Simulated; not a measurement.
# Deformation potentials of Bi2Se3 (R-3m) by GW, part 4 of 4

Aim: how the gap of Bi2Se3 (R-3m) follows strain, by a semilocal functional, a hybrid and G0W0.

A semilocal functional, HSE06 and G0W0, plane waves, PAW. Known limits of the many-body steps: not at the basis limit; model gap, bands may invert with spin-orbit coupling; no spin-orbit coupling.

So far. Step 16 (Uniaxial along z +1.0 %: G0W0): The gap on the mesh goes from 0.51 eV to 0.87 eV, a correction of +0.35 eV. Between the two edge states, bare exchange in place of the xc potential would open the gap by 4.16 eV, and correlation takes back 3.81 eV. Step 17 (Uniaxial along z +1.0 %: HSE06): The gap stands +0.47 eV against PBE.

**19. Biaxial in xy -4.0 %: PBE**

Level of this step: DFT, PBE, plane waves, PAW; PAW set soft_1.

Input file input.yaml:

```yaml
crystal:
  lattice:
    - [2.0118559324, 1.1615455641, 9.9762290674]
    - [-2.0118559324, 1.1615455641, 9.9762290674]
    - [0.0, -2.3230911283, 9.9762290674]
  atoms:
    - { symbol: Bi, position: [0.3996143921, 0.3996143921, 0.3996143921] }
    - { symbol: Bi, position: [0.6003856079, 0.6003856079, 0.6003856079] }
    - { symbol: Se, position: [0.0, 0.0, 0.0] }
    - { symbol: Se, position: [0.2123439039, 0.2123439039, 0.2123439039] }
    - { symbol: Se, position: [0.7876560961, 0.7876560961, 0.7876560961] }
kpoints:
  mp_grid: { grid: [6, 6, 6] }
  band_path:
    path:
      - [0.0, 0.0, 0.0]
      - [0.5, 0.5, 0.5]
      - [0.82352702, 0.17647298, 0.5]
      - [0.5, -0.17647298, 0.17647298]
      - [0.5, 0.0, 0.0]
      - [0.33823649, -0.33823649, 0.0]
      - [0.66176351, 0.0, 0.33823649]
      - [0.5, 0.0, 0.5]
    npoints: 1
hamiltonian:
  xc: pbe
  pseudopotentials: { kind: paw, paw: { folder: soft_1 } }
scf:
  occupations: { method: fermi_dirac, width: 0.02 }
  n_extra_bands: 5
output:
  eigenvalues: true
  forces: true
  stress: true
```

On the command line:

```sh
dft run input.yaml --threads 3 --pin off --max-ram 92160MiB --backend cuda --events-out ev --progress --plain --runs-dir out --devices 1 --max-vram 13GiB
```

Numbers of over 12 decimals in the logs are rounded to 6 here.

What it wrote:

```text
[...]
GPUs: using 1 of 1 available (devices: 1).
[...]
GPU FFT provider: cuFFT
GPU libraries: cuBLAS 13.8.2, cuFFT 12.4.0, cuSOLVER 12.3.4
Crystal: 5 atoms, lattice volume = 139.878 Å³
Basis set: ecut = 420 eV, 2751 PW (Γ), FFT grids on a1−a3, a2−a3, a3, exchange–correlation on 54×54×144 points (8 copies of the dense FFT grid, shifted against one another)
[...]
k-point 0: bands = [... 35 lower, 7.4928, 8.0539, 8.0539, 9.2071, 9.6618, 10.7724, 10.7724, 11.4974, ... 1 higher]
  k-point 1: bands = [... 35 lower, 7.7130, 7.9260, 8.0621, 8.4009, 10.6094, 11.0005, 11.3107, 11.6378, ... 1 higher]
  k-point 2: bands = [... 35 lower, 6.6758, 7.4142, 7.9027, 8.4320, 10.1081, 11.1862, 11.3210, 12.2483, ... 1 higher]
  k-point 31: bands = [... 35 lower, 7.8262, 7.9130, 7.9130, 8.5372, 10.0548, 10.9889, 10.9889, 11.4559, ... 1 higher]
[key lines of the parts left out:]
SCF converged after 10 iterations
Free energy (F): -41207.521787 eV
Fermi energy:    9.434452 eV
P = ⅓ Tr σ = 3.5953 GPa (35.953 kbar)
```

The job ended after 8.7 s (1 × NVIDIA H100 80GB HBM3 (shared by 6 runs) with 3 threads of AMD EPYC 7R13 (Zen 3), shared host; peak memory 0.94 GiB).

Numbers from this step:

```
pressure             : 3.595 GPa
gap                  : 0.4547 eV
valence top at       : Γ
conduction bottom at : Γ
least direct gap     : 0.4547 eV
```

The gap is direct, at Γ.

**20. Biaxial in xy -4.0 %: G0W0**

This step: G0W0 on PBE, plane waves, PAW; PAW set soft_1.

input.yaml, the sections that differ from step 19:

```yaml
kpoints:
  mp_grid: { grid: [4, 4, 4] }
scf:
  occupations: { method: fixed }
gw:
  n_empty_bands: 570
  ecut_chi: 140
  qp_bands: [v2, c2]
  qp_kpoints: band_edges
  screening: { model: contour_deformation }
# crystal, hamiltonian: as in step 19
# output: removed
```

What it wrote:

```text
GPUs: using 1 of 1 available (devices: 1).
[...]
GPU FFT provider: cuFFT
GPU libraries: cuBLAS 13.8.2, cuFFT 12.4.0, cuSOLVER 12.3.4
Crystal: 5 atoms, lattice volume = 139.878 Å³
Basis set: ecut = 420 eV, 2751 PW (Γ)
Bands: 47, of which v1, the nominal top of the filled ones, is band 39 counted from 1 (38 counted from 0)
Symmetry: 12 space group operations
[...]
k-points: 13 of 64
[...]
8    39      8.8101   -16.8133     0.7012   -15.6567  0.7525     8.3816     8.3546  root ?
[...]
12    38      7.9138   -17.2202     1.8148   -14.9035  0.7324     7.3980     7.4119  root
    12    39      8.5369   -16.3731     0.7785   -15.1994  0.7374     8.1506     8.1419  root
    12    40     10.0585   -10.2292    -3.3543   -13.5105  0.7627     9.9857     9.9855  root
    12    41     10.9885   -10.2596    -3.6023   -13.8376  0.7592    10.9642    10.9642  root
[key lines of the parts left out:]
SCF converged after 10 iterations
Free energy (F): -41207.525934 eV
Fermi energy:    9.208112 eV
```

Run time: 74 s. Hardware: 1 × NVIDIA H100 80GB HBM3 (shared by 6 runs) with 3 threads; peak memory 2.2 GiB; 2.2 min of CPU time.

Numbers from this step:

```yaml
bands_summed: 609
rpa_eps_infinity_on_this_mesh_eigenvalues: 20.10, 20.10, 22.43
plane_waves_in_the_screening_matrix: 523
g0w0_gap_on_the_mesh: 0.7685 eV
k_of_the_valence_top: 0, 0, 0
k_of_the_conduction_bottom: 0, 0, 0
starting_gap_on_the_mesh: 0.4558 eV
least_direct_g0w0_gap_on_the_computed_points: 0.7685 eV
```

The gap on the mesh goes from 0.46 eV to 0.77 eV, a correction of +0.31 eV. Between the two edge states, bare exchange in place of the xc potential would open the gap by 3.59 eV, and correlation takes back 3.28 eV.

**21. Biaxial in xy -4.0 %: HSE06**

This step: DFT, HSE06, plane waves, PAW; PAW set soft_1.

Edit input.yaml of step 20 so:

```diff
@@ -13,4 +13,15 @@
   mp_grid: { grid: [4, 4, 4] }
+  band_path:
+    path:
+      - [0.0, 0.0, 0.0]
+      - [0.5, 0.5, 0.5]
+      - [0.82352702, 0.17647298, 0.5]
+      - [0.5, -0.17647298, 0.17647298]
+      - [0.5, 0.0, 0.0]
+      - [0.33823649, -0.33823649, 0.0]
+      - [0.66176351, 0.0, 0.33823649]
+      - [0.5, 0.0, 0.5]
+    npoints: 1
 hamiltonian:
-  xc: pbe
+  xc: hse06
   pseudopotentials: { kind: paw, paw: { folder: soft_1 } }
@@ -18,7 +29,8 @@
   occupations: { method: fixed }
-gw:
-  n_empty_bands: 570
-  ecut_chi: 140
-  qp_bands: [v2, c2]
-  qp_kpoints: band_edges
-  screening: { model: contour_deformation }
+  n_extra_bands: 5
+output:
+  eigenvalues: true
+  write_density: true
+  write_potential: true
+  elf: true
+  volumetric_format: npy
```

What it wrote:

```text
[...]
GPUs: using 1 of 1 available (devices: 1).
[...]
GPU FFT provider: cuFFT
GPU libraries: cuBLAS 13.8.2, cuFFT 12.4.0, cuSOLVER 12.3.4
Crystal: 5 atoms, lattice volume = 139.878 Å³
Basis set: ecut = 420 eV, 2751 PW (Γ), FFT grids on a1−a2, a2, −a2+a3
Bands: 44, of which v1, the nominal top of the filled ones, is band 39 counted from 1 (38 counted from 0)
Symmetry: 12 space group operations
[...]
k-points: 13 of 64
[...]
Fermi energy:    8.953055 eV
[...]
--- Band table (eV; the first three rows and the last of 13) ---
  k-point 0: bands = [... 35 lower, 6.9216, 7.5160, 7.5160, 8.9531, 9.8223, 10.9117, 10.9117, 11.7384, ... 1 higher]
  k-point 1: bands = [... 35 lower, 6.8859, 7.2058, 7.3859, 8.1295, 10.3809, 11.4183, 11.5170, 12.4223, ... 1 higher]
  k-point 2: bands = [... 35 lower, 5.5859, 6.1469, 7.2972, 8.0474, 10.1248, 11.1816, 12.0201, 12.3102, ... 1 higher]
  k-point 12: bands = [... 35 lower, 7.3628, 7.3628, 7.5559, 8.2130, 10.1974, 11.1446, 11.1446, 11.6773, ... 1 higher]
[key lines of the parts left out:]
Free energy (F): -41218.979555 eV
```

Run time: 45 s. Hardware: 1 × NVIDIA H100 80GB HBM3 (shared by 6 runs) with 3 threads; peak memory 1.8 GiB.

Numbers from this step:

```
gap                  : 0.8692 eV
valence top at       : Γ
conduction bottom at : Γ
least direct gap     : 0.8692 eV
```

The gap stands +0.41 eV against PBE.

**22. Uniaxial along x +4.0 %: relaxing the ions**

This step: DFT, PBE, plane waves, PAW; PAW set soft_1.

The cell differs from the one that the last finished run ended in (a 10.243 → 10.283 Å, b 10.243 → 10.283 Å, c 10.243 → 10.266 Å, α 22.7 → 23.8°, β 22.7 → 23.8°, γ 22.7 → 24.5°).

Input file input.yaml:

```yaml
crystal:
  lattice:
    - [2.1795105934, 1.209943296, 9.9762290674]
    - [-2.1795105934, 1.209943296, 9.9762290674]
    - [0.0, -2.419886592, 9.9762290674]
  atoms:
    - { symbol: Bi, position: [0.3981130534, 0.3981130534, 0.3981130534] }
    - { symbol: Bi, position: [0.6018869466, 0.6018869466, 0.6018869466] }
    - { symbol: Se, position: [0.0, 0.0, 0.0] }
    - { symbol: Se, position: [0.2163109395, 0.2163109395, 0.2163109395] }
    - { symbol: Se, position: [0.7836890605, 0.7836890605, 0.7836890605] }
kpoints:
  mp_grid: { grid: [6, 6, 6] }
hamiltonian:
  xc: pbe
  pseudopotentials: { kind: paw, paw: { folder: soft_1 } }
scf:
  occupations: { method: fermi_dirac, width: 0.02 }
relax:
  f_tol: 0.01
```

What it wrote:

```text
[...]
GPUs: using 1 of 1 available (devices: 1).
[...]
GPU FFT provider: cuFFT
GPU libraries: cuBLAS 13.8.2, cuFFT 12.4.0, cuSOLVER 12.3.4
Crystal: 5 atoms, lattice volume = 157.849 Å³
Basis set: ecut = 420 eV, 3073 PW (Γ), FFT grids on a1−a3, a2−a3, a3, exchange–correlation on 60×60×144 points (8 copies of the dense FFT grid, shifted against one another)
[...]
max |Σ_I F_I| component: 6.67e-29 eV/Å
--- Relaxed structure (3 steps of the walk, 2 accepted, 0 SCFs on fresh bases) ---
  F+E_penalty+E_count = -41207.64365898 eV   max|allowed force component| = 7.625e-3 eV/Å
  atoms:
    - { symbol: Bi, position: [0.401399, 0.401399, 0.389080] }
    - { symbol: Bi, position: [0.598601, 0.598601, 0.610920] }
    - { symbol: Se, position: [0, 0, 0] }
    - { symbol: Se, position: [0.211152, 0.211152, 0.233036] }
    - { symbol: Se, position: [0.788848, 0.788848, 0.766964] }
[key lines of the parts left out:]
SCF converged after 8 iterations
Free energy (F): -41207.643659 eV
Fermi energy:    7.209282 eV
```

It took 21 s on 1 × NVIDIA H100 80GB HBM3 (shared by 6 runs) with 3 threads; peak memory 0.99 GiB; 40 s of CPU time.

Relaxation path:

```
step  energy less that of the first step (eV)  largest force component (eV/Å)
   1                                   0.0000                          0.2318
   2                                   0.0045                          0.2854
   3                                  -0.0182                          0.0076
```

Relaxation step 2 was tried and not accepted.

Forces are held to the 4 operations that the run works with; a distortion that breaks them can't arise in this run.

The atoms that moved most (Å):

```
atom     dx      dy      dz  length
 Se4  0.000  -0.053   0.064   0.083
 Se5  0.000   0.053  -0.064   0.083
 Bi2  0.000  -0.030   0.025   0.039
 Bi1  0.000   0.030  -0.025   0.039
```

Final coordinates:

```xyz
5
Lattice="2.1795 1.2099 9.9762 -2.1795 1.2099 9.9762 0.0000 -2.4199 9.9762" Properties=species:S:1:pos:R:3 pbc="T T T"
Bi    0.0000    0.0298   11.8904
Bi    0.0000   -0.0298   18.0382
Se    0.0000    0.0000    0.0000
Se    0.0000   -0.0530    6.5378
Se    0.0000    0.0530   23.3909
```

**23. Uniaxial along x +4.0 %: PBE**

Input file input.yaml:

```yaml
crystal:
  lattice:
    - [2.1795105934, 1.209943296, 9.9762290674]
    - [-2.1795105934, 1.209943296, 9.9762290674]
    - [0.0, -2.419886592, 9.9762290674]
  atoms:
    - { symbol: Bi, position: [0.4013986321, 0.4013986321, 0.3890801344] }
    - { symbol: Bi, position: [0.5986013679, 0.5986013679, 0.6109198656] }
    - { symbol: Se, position: [0.0, 0.0, 0.0] }
    - { symbol: Se, position: [0.2111523683, 0.2111523683, 0.2330357984] }
    - { symbol: Se, position: [0.7888476317, 0.7888476317, 0.7669642016] }
kpoints:
  mp_grid: { grid: [6, 6, 6] }
  band_path:
    path:
      - [0.0, 0.0, 0.0]
      - [0.5, 0.5, 0.5]
      - [0.82352702, 0.17647298, 0.5]
      - [0.5, -0.17647298, 0.17647298]
      - [0.5, 0.0, 0.0]
      - [0.33823649, -0.33823649, 0.0]
      - [0.66176351, 0.0, 0.33823649]
      - [0.5, 0.0, 0.5]
    npoints: 1
hamiltonian:
  xc: pbe
  pseudopotentials: { kind: paw, paw: { folder: soft_1 } }
scf:
  occupations: { method: fermi_dirac, width: 0.02 }
  n_extra_bands: 5
output:
  eigenvalues: true
  forces: true
  stress: true
```

What it wrote:

```text
[...]
GPUs: using 1 of 1 available (devices: 1).
[...]
GPU FFT provider: cuFFT
GPU libraries: cuBLAS 13.8.2, cuFFT 12.4.0, cuSOLVER 12.3.4
Crystal: 5 atoms, lattice volume = 157.849 Å³
Basis set: ecut = 420 eV, 3073 PW (Γ), FFT grids on a1−a3, a2−a3, a3, exchange–correlation on 60×60×144 points (8 copies of the dense FFT grid, shifted against one another)
[...]
k-point 0: bands = [... 35 lower, 5.7235, 6.0578, 6.1933, 7.0104, 7.3996, 8.6798, 8.8349, 9.2239, ... 1 higher]
  k-point 1: bands = [... 35 lower, 6.0743, 6.1427, 6.2700, 6.6681, 8.2737, 9.1595, 9.1885, 9.3112, ... 1 higher]
  k-point 2: bands = [... 35 lower, 5.1983, 6.0597, 6.0769, 6.6274, 8.1996, 9.3979, 9.6888, 10.1108, ... 1 higher]
  k-point 67: bands = [... 35 lower, 5.8200, 5.9959, 6.1363, 6.8214, 7.5782, 8.8136, 8.9792, 9.1498, ... 1 higher]
[key lines of the parts left out:]
SCF converged after 10 iterations
Free energy (F): -41207.643659 eV
Fermi energy:    7.209264 eV
P = ⅓ Tr σ = -0.9647 GPa (-9.647 kbar)
```

Run time: 13 s. Hardware: 1 × NVIDIA H100 80GB HBM3 (shared by 6 runs) with 3 threads; peak memory 0.94 GiB; 27 s of CPU time.

Numbers from this step:

| Quantity | Value |
| --- | --- |
| pressure | -0.9647 GPa |
| gap | 0.3892 eV |
| valence top at | Γ |
| conduction bottom at | Γ |
| least direct gap | 0.3892 eV |

The gap is direct, at Γ.

**24. Uniaxial along x +4.0 %: G0W0**

This step: G0W0 on PBE, plane waves, PAW; PAW set soft_1.

input.yaml, the sections that differ from step 23:

```yaml
kpoints:
  mp_grid: { grid: [4, 4, 4] }
scf:
  occupations: { method: fixed }
gw:
  n_empty_bands: 570
  ecut_chi: 140
  qp_bands: [v2, c2]
  qp_kpoints: band_edges
  screening: { model: contour_deformation }
# crystal, hamiltonian: as in step 23
# output: removed
```

What it wrote:

```text
GPUs: using 1 of 1 available (devices: 1).
[...]
GPU FFT provider: cuFFT
GPU libraries: cuBLAS 13.8.2, cuFFT 12.4.0, cuSOLVER 12.3.4
Crystal: 5 atoms, lattice volume = 157.849 Å³
Basis set: ecut = 420 eV, 3073 PW (Γ)
Bands: 47, of which v1, the nominal top of the filled ones, is band 39 counted from 1 (38 counted from 0)
Symmetry: 4 space group operations
[...]
k-points: 24 of 64
[...]
22    41      9.3013   -10.3360    -3.4527   -13.7958  0.7456     9.3084     9.3084  root
    23    38      6.1378   -16.8306     1.8105   -14.5763  0.7160     5.6430     5.6940  root ?
    23    39      6.8196   -16.1966     1.1115   -14.6853  0.7241     6.3954     6.4199  root
    23    40      7.5796    -9.8135    -3.0364   -12.7629  0.7459     7.4931     7.4927  root
    23    41      8.8133    -9.9808    -3.3776   -13.3413  0.7433     8.7963     8.7962  root
[key lines of the parts left out:]
SCF converged after 10 iterations
Free energy (F): -41207.656139 eV
Fermi energy:    7.008145 eV
```

It took 4.1 min on 1 × NVIDIA H100 80GB HBM3 (shared by 6 runs) with 3 threads; peak memory 3.3 GiB; 7.7 min of CPU time.

Numbers from this step:

| Quantity | Value |
| --- | --- |
| bands summed | 609 |
| RPA ε∞ on this mesh (eigenvalues) | 12.12, 19.42, 19.96 |
| plane waves in the screening matrix | 573 |
| G0W0 gap on the mesh | 0.7004 eV |
| k of the valence top | 0, 0, 0 |
| k of the conduction bottom | 0, 0, 0 |
| starting gap on the mesh | 0.3935 eV |
| least direct G0W0 gap on the computed points | 0.7004 eV |

The gap on the mesh goes from 0.39 eV to 0.70 eV, a correction of +0.31 eV. The program marks an edge row as in doubt. Between the two edge states, bare exchange in place of the xc potential would open the gap by 4.29 eV, and correlation takes back 3.98 eV.

**25. Uniaxial along x +4.0 %: HSE06**

This step: DFT, HSE06, plane waves, PAW; PAW set soft_1.

Edit input.yaml of step 24 so:

```diff
@@ -13,4 +13,15 @@
   mp_grid: { grid: [4, 4, 4] }
+  band_path:
+    path:
+      - [0.0, 0.0, 0.0]
+      - [0.5, 0.5, 0.5]
+      - [0.82352702, 0.17647298, 0.5]
+      - [0.5, -0.17647298, 0.17647298]
+      - [0.5, 0.0, 0.0]
+      - [0.33823649, -0.33823649, 0.0]
+      - [0.66176351, 0.0, 0.33823649]
+      - [0.5, 0.0, 0.5]
+    npoints: 1
 hamiltonian:
-  xc: pbe
+  xc: hse06
   pseudopotentials: { kind: paw, paw: { folder: soft_1 } }
@@ -18,7 +29,8 @@
   occupations: { method: fixed }
-gw:
-  n_empty_bands: 570
-  ecut_chi: 140
-  qp_bands: [v2, c2]
-  qp_kpoints: band_edges
-  screening: { model: contour_deformation }
+  n_extra_bands: 5
+output:
+  eigenvalues: true
+  write_density: true
+  write_potential: true
+  elf: true
+  volumetric_format: npy
```

What it wrote:

```text
[...]
GPUs: using 1 of 1 available (devices: 1).
[...]
GPU FFT provider: cuFFT
GPU libraries: cuBLAS 13.8.2, cuFFT 12.4.0, cuSOLVER 12.3.4
Crystal: 5 atoms, lattice volume = 157.849 Å³
Basis set: ecut = 420 eV, 3073 PW (Γ), FFT grids on a1−a2, a2, −a2+a3
Bands: 44, of which v1, the nominal top of the filled ones, is band 39 counted from 1 (38 counted from 0)
Symmetry: 4 space group operations
[...]
k-points: 24 of 64
[...]
E sigma→0 (E₀):  -41219.000575 eV
Fermi energy:    6.621845 eV
[...]
--- Band table (eV; the first three rows and the last of 24) ---
  k-point 0: bands = [... 35 lower, 5.1485, 5.5049, 5.6406, 6.6218, 7.4940, 8.7905, 8.9548, 9.4089, ... 1 higher]
  k-point 1: bands = [... 35 lower, 5.1892, 5.5348, 5.6632, 6.3827, 8.4109, 9.4818, 9.5498, 10.0855, ... 1 higher]
  k-point 2: bands = [... 35 lower, 4.2629, 5.1465, 5.4572, 6.0238, 8.2035, 9.5153, 10.3957, 10.6130, ... 1 higher]
  k-point 23: bands = [... 35 lower, 5.4043, 5.4397, 5.6121, 6.4178, 7.6575, 8.9330, 9.1084, 9.3148, ... 1 higher]
[key lines of the parts left out:]
Free energy (F): -41219.000575 eV
```

It took 52 s on 1 × NVIDIA H100 80GB HBM3 (shared by 6 runs) with 3 threads; peak memory 2.1 GiB; 75 s of CPU time.

Numbers from this step:

| Quantity | Value |
| --- | --- |
| gap | 0.8722 eV |
| valence top at | Γ |
| conduction bottom at | Γ |
| least direct gap | 0.8722 eV |

The gap stands +0.48 eV against PBE.

**26. Gaps under strain**

Gaps in eV; G0W0 is the start's gap plus the shift on one mesh and one count of bands for all cells.

```csv
strain,PBE,G0W0@PBE,HSE06,"change, PBE","change, G0W0@PBE","change, HSE06"
unstrained,0.45,0.83,0.92,-,-,-
hydrostatic -1.5 %,0.37,0.69,0.80,−0.087,−0.141,−0.116
hydrostatic +0.5 %,0.48,0.88,0.95,+0.025,+0.049,+0.034
uniaxial along z +1.0 %,0.51,0.87,0.98,+0.060,+0.035,+0.066
biaxial in xy -4.0 %,0.45,0.77,0.87,+0.002,−0.063,−0.047
uniaxial along x +4.0 %,0.39,0.70,0.87,−0.063,−0.131,−0.044
```

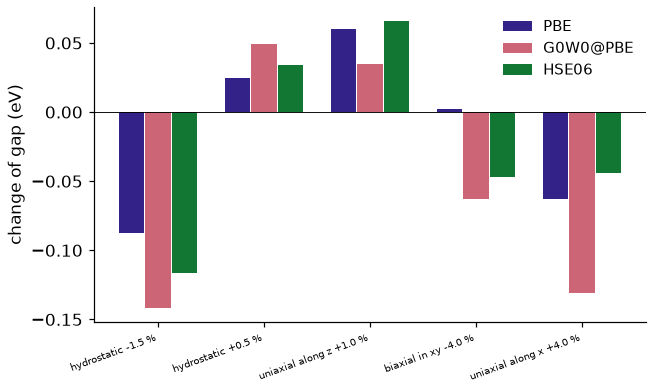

Change of the gap for each strain and level.

**27. Results**

| Property | Result |
| --- | --- |
| unstrained | PBE 0.45, G0W0@PBE 0.83, HSE06 0.92 eV |
| hydrostatic -1.5 % | PBE 0.37, G0W0@PBE 0.69, HSE06 0.80 eV |
| hydrostatic +0.5 % | PBE 0.48, G0W0@PBE 0.88, HSE06 0.95 eV |
| uniaxial along z +1.0 % | PBE 0.51, G0W0@PBE 0.87, HSE06 0.98 eV |
| biaxial in xy -4.0 % | PBE 0.45, G0W0@PBE 0.77, HSE06 0.87 eV |
| uniaxial along x +4.0 % | PBE 0.39, G0W0@PBE 0.70, HSE06 0.87 eV |

In words: Hydrostatic -1.5 %: the G0W0@PBE gap changes by −0.14 eV. Hydrostatic +0.5 %: the G0W0@PBE gap changes by +0.05 eV. Uniaxial along z +1.0 %: the G0W0@PBE gap changes by +0.03 eV. Biaxial in xy -4.0 %: the G0W0@PBE gap changes by −0.06 eV. The slope for hydrostatic strain is +0.095 eV for each per cent, between hydrostatic -1.5 % and hydrostatic +0.5 %. The slope for biaxial xy strain is +0.016 eV for each per cent, between biaxial in xy -4.0 % and unstrained. The slope for uniaxial x strain is −0.033 eV for each per cent, between unstrained and uniaxial along x +4.0 %. PBE misses the unstrained G0W0@PBE gap by −0.38 eV but its changes by 0.068 eV at most. HSE06 misses the unstrained G0W0@PBE gap by +0.08 eV but its changes by 0.087 eV at most. Levels are read on the mesh, at the zone's corners and at the band edges found on the unstrained path, so a valley that moves off them is missed. The count of screening plane waves jumps between cells, which leaves noise of a few hundredths of an eV in G0W0. Where an edge is built on 6p states of lead, bismuth or thallium, scalar-relativistic gaps usually stand too wide, by a few tenths to over one eV. With atoms this heavy and so narrow a gap, spin-orbit coupling can invert the bands. These scalar-relativistic gaps are then model values, not to be set against experiment, and a spin-orbit change taken from DFT can't simply be added. The program marks a band-edge row as in doubt, so the gap is less sure than its digits.

[Paths, hosts, dates, memory and timing lines, banners, echoed tables and standing remarks are left out of the program output.]

[Logs are printed without paths, hosts, clocks, repeated set-up lines and the standing remarks that a program may print on its own settings, such as how far it seeks lower states.]

[Runs of the session that timed out or met a known fault of the program may be left out.]

[Cells called generated may have been cut or substituted from an entry of the Crystallography Open Database or the Materials Project.]

[Hosts, paths, dates, database ids (printed as entryN), source tags and the programs' standing remarks are cut or masked in the printed files.]
